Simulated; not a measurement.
# States at the (001) surface of TiSi₂

A free-standing slab of TiSi₂ with (001) faces, 24 atoms in the cell. Computed with PBE (a plane-wave cutoff of 420 eV and 16 × 10 × 1 k-points). Curves are smoothed (Gaussian, σ = 0.15 eV).

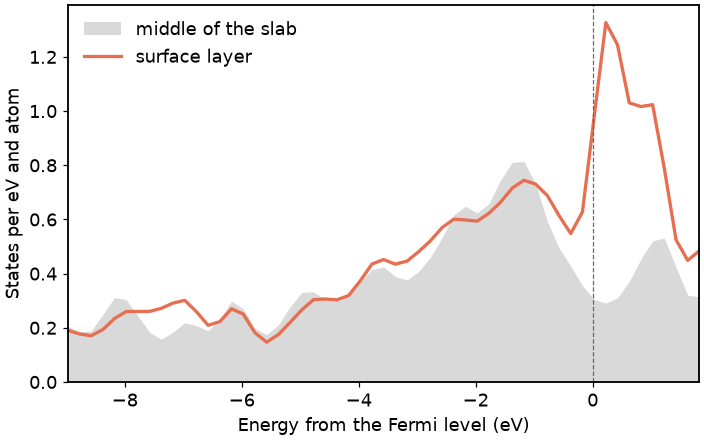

At the Fermi level a surface atom has 0.93 states per eV, an atom in the middle 0.31. Within 1 eV below zero the surface layer's states are mainly Ti 3d (60 %) with Si 3p (34 %), those in the middle mostly Ti 3d (67 %) with Si 3p (29 %).

So thin a slab has no true bulk in its middle.

The run (SCF, states at listed k-points and DOS, PBE, TiSi2, 24 atoms, k-mesh 16×10×1, cutoff 420 eV) took 4.7 min on 4 threads of Intel Xeon at 2.50GHz (Skylake/Cascade Lake), shared host.
